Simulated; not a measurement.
# Bond lengths in Mg₀.₅₃₁Zn₀.₄₆₉O

A rock-salt alloy, Mg₀.₅₃₁Zn₀.₄₆₉O, in a cell of 64 atoms. A PBE calculation by the program (a plane-wave cutoff of 420 eV and 2 × 2 × 2 k-points). The mixed sites were filled with the most evenly mixed of several hundred random fillings, and cell and atoms were relaxed.

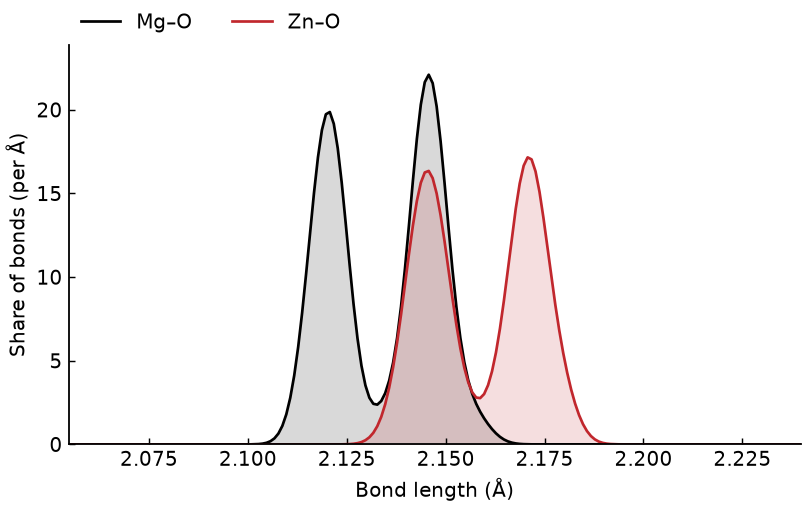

Mg–O bonds average 2.134 Å and Zn–O bonds 2.159 Å. The mean over all bonds is 2.146 Å. The curves are smoothed by 0.004 Å.

Run time: 3.8 min on 4 threads of Arm Neoverse V1, shared host (cell relaxation, PBE, Mg17Zn15O32, 64 atoms, k-mesh 2×2×2, cutoff 420 eV).
